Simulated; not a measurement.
# Cost against accuracy in the optics of GaS (model structure), part 2 of 2

Settings are changed, step by step, from a base run on GaS (model structure). The structure is a model built here, which may or may not match a known phase.

DFT, PBE, plane-wave PAW, default files, scalar-relativistic, independent-particle optical response without local fields.

So far. Step 5 (Line width, 0.2 eV): The static polarisability stays at 4.00 Å, the least direct gap stays at 2.47 eV, the onset goes from 3.05 to 2.96 eV and the strongest peak goes from 4.81 to 4.87 eV, at about the same cost. Step 7 (Functional LDA): The static polarisability goes from 4.00 to 4.24 Å, the least direct gap goes from 2.47 to 2.30 eV, the onset goes from 3.05 to 2.89 eV and the strongest peak goes from 4.81 to 4.65 eV, at about the same cost.

## Step 8: Biaxial strain, x -2.0 %, y -2.0 %

How does the response follow a deformation of the cell?

This step: DFT, PBE, plane-wave PAW, default files, scalar-relativistic, independent-particle optical response without local fields.

The input, input.yaml:

```yaml
crystal:
  lattice:
    - [6.1597520023, -8.7e-09, 0.0]
    - [3.0798760036, 1.778167234, 0.0]
    - [0.0, 0.0, 19.64]
  atoms:
    - { symbol: Ga, position: [0.6666666667, 0.0, 0.4370866701] }
    - { symbol: Ga, position: [0.6666666667, 0.0, 0.5629133299] }
    - { symbol: S, position: [0.0, 0.0, 0.3819234799] }
    - { symbol: S, position: [0.0, 0.0, 0.6180765201] }
kpoints:
  mp_grid: { grid: [15, 15, 1] }
scf:
  occupations: { method: fixed }
hamiltonian:
  xc: pbe
  pseudopotentials: { kind: paw }
output:
  optics:
    e_range: [0, 10]
    de: 0.05
    sigma: 0.1
    nscf_kmesh: { grid: [27, 27, 1] }
    bands: { spectra_wanted_up_to: 10 }
```

On the command line:

```bash
$ dft run input.yaml --threads 4 --pin off --max-ram 8192MiB --backend cpu --events-out ev --progress --plain --runs-dir out
```

Numbers of over 12 decimals in the logs are rounded to 6 here.

Output:

```text
[...]
Crystal: 4 atoms, lattice volume = 215.118 Å³
Basis set: ecut = 420 eV, 4151 PW (Γ)
Bands: 23, of which v1, the nominal top of the filled ones, is band 19 counted from 1 (18 counted from 0)
[...]
k-points: 27 of 225 (time reversal used)
[...]
SCF 1 converged in 9 iterations: F = -9372.754458 eV  dr2 = 5.57e-12
[...]
SCF converged after 9 iterations
Free energy (F): -9372.754458 eV
[...]
Fermi energy:    -1.486626 eV
[...]
(head of the table of spectra)
# eps_inf(xx yy zz) = 3.548765 3.548765 3.300468
# eps_inf_bands = all
# eps_inf_summed_bands(xx yy zz) = 3.514989 3.514989 3.262875
# eps_inf_completed(xx yy zz) = 3.548765 3.548765 3.300468
# k_sum = mesh_cells
# eps2_relative_error = 0.0074
# eps_inf_relative_error = 0.0039
# f_sum_n_eff(xx yy zz) = 16.553087 16.553087 16.263335 of n_electrons = 38.000000
# f_sum_n_eff_momentum_only(xx yy zz) = 18.931719 18.931719 18.456996
# n_bands = 44
# n_bands_set_by = photon_energy
# valid_up_to_ev = 14.685329
# evaluated_top_ev = 31.100000
# all_electron_strengths = true
# band_completion = completed
# lanczos_steps = 9
# wanted_up_to_ev = 10.000000
# change_inside_cells = 0.0002 (estimated)
```

Elapsed: 44 s, on 4 threads of Arm Neoverse V2, shared host; peak memory 1.5 GiB; 2.9 min of CPU time.

This step gave:

| Item | Value |
| --- | --- |
| static polarisability along x | 3.983 Å |
| onset (0.5 % absorbance, or the direct gap if higher) | 3.112 eV |
| strongest absorbance peak | 5.073 eV |
| peak absorbance | 30.30 % |
| least direct gap on the mesh | 2.872 eV |
| spectra valid up to | 14.69 eV |
| program's estimate of the k-sum error in Im epsilon | 0.74 % |
| electrons in the f-sum | 16.55 |

The atoms keep their fractional positions in the strained cell; they aren't relaxed.

The absorbance of the free sheet has structure finer than the step of the table below, so its rows give means over 0.5 eV, whole bins alone (the curve runs from 0 to 10 eV). Peaks (eV: height): base run 4.05: 13.6, 4.80: 31.4, 7.05: 20.2; biaxial strain, x -2.0 %, y -2.0 % 4.05: 17.3, 5.05: 30.2, 7.30: 21.5.

The runs together. Table of absorbance of the free sheet by photon energy; means over each step:

```csv
photon energy (eV),base run (%),"biaxial strain, x -2.0 %, y -2.0 % (%)"
2.5,0,0
3.0,1.20,0.498
3.5,6.43,5.48
4.0,10.1,11.5
4.5,13.8,7.70
5.0,29.1,28.3
5.5,21.9,26.2
6.0,17.0,18.1
6.5,14.7,17.2
7.0,19.1,19.9
7.5,17.5,18.9
8.0,12.1,13.9
8.5,9.72,9.78
9.0,9.22,9.48
9.5,6.82,8.00
```

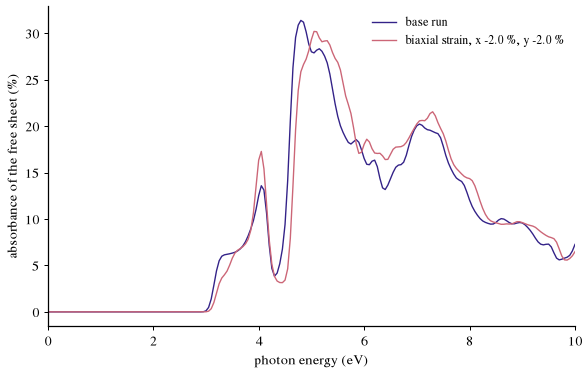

Absorbance of the free sheet, plotted against photon energy.

The static polarisability goes from 4.00 to 3.98 Å, the least direct gap goes from 2.47 to 2.87 eV, the onset goes from 3.05 to 3.11 eV and the strongest peak goes from 4.81 to 5.07 eV, at about the same cost.

## Step 9: The ladder

Missteps, static runs and runs along another axis are left out of this table.

Times are for 4 threads of Arm Neoverse V2, shared host. The runs compared:

```csv
no.,run,least direct gap on the mesh (eV),static polarisability along x (Å),strongest absorbance peak (eV),"onset (0.5 % absorbance, or the direct gap if higher) (eV)",time,memory (GiB)
1,spectrum,2.472,3.999,4.811,3.051,44 s,1.5
2,spin-orbit coupling,2.469,3.999,4.813,3.047,5.3 min,4.0
3,"line width, 0.2 eV",2.472,4.001,4.870,2.957,45 s,1.5
4,functional LDA,2.299,4.243,4.648,2.893,45 s,1.5
5,"biaxial strain, x -2.0 %, y -2.0 %",2.872,3.983,5.073,3.112,44 s,1.5
```

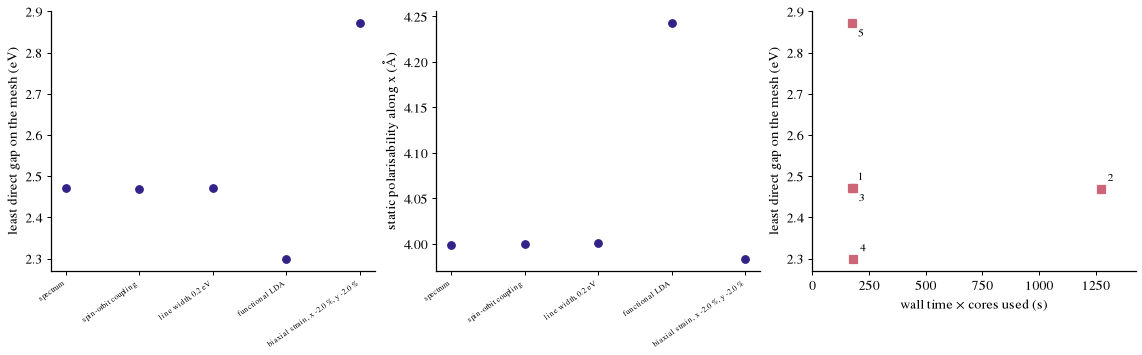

The series as plots; the last panel sets the first result against cost, with the runs numbered as in the table.

## Step 10: Outcome

| Property | Result |
| --- | --- |
| static polarisability along x | 4.00 Å |
| onset (0.5 % absorbance, or the direct gap if higher) | 3.05 eV |
| strongest absorbance peak | 4.81 eV |
| peak absorbance | 31.4 % |

In words: The static polarisability, missteps apart, moves most in “functional LDA” (+6 %). It changes by under 1 % in “biaxial strain, x -2.0 %, y -2.0 %”, “line width, 0.2 eV” and “spin-orbit coupling”. The absorbance passes 0.5 % only at 3.05 eV, 0.58 eV above the least direct gap: the lowest transitions are weak or forbidden for this polarisation, or few states take part. Across the runs of step 9 the least direct gap on the mesh runs from 2.30 eV (functional LDA) to 2.87 eV (biaxial strain, x -2.0 %, y -2.0 %), while the wall time spans a factor of 7.3. Excitons and phonon-assisted transitions are missing, and so are local fields; PBE gaps are as a rule too small, which pulls the onset down and the polarisability up. In the base run ε includes the program's bounded estimate of what the bands above those summed add. In the base run the cell is 19.6 Å high, and the in-plane polarisability is (ε − 1) times that height over 4π; a run in another cell uses its own height. Besides steps told in other documents, this task had 1 step that the program refused or didn't finish; those not told in a step above aren't shown.

[Logs are printed without paths, hosts, clocks, repeated set-up lines and the standing remarks that a program may print on its own settings, such as how far it seeks lower states.]

[Hosts, paths, dates, database ids (printed as entryN), source tags and the programs' standing remarks are cut or masked in the printed files.]
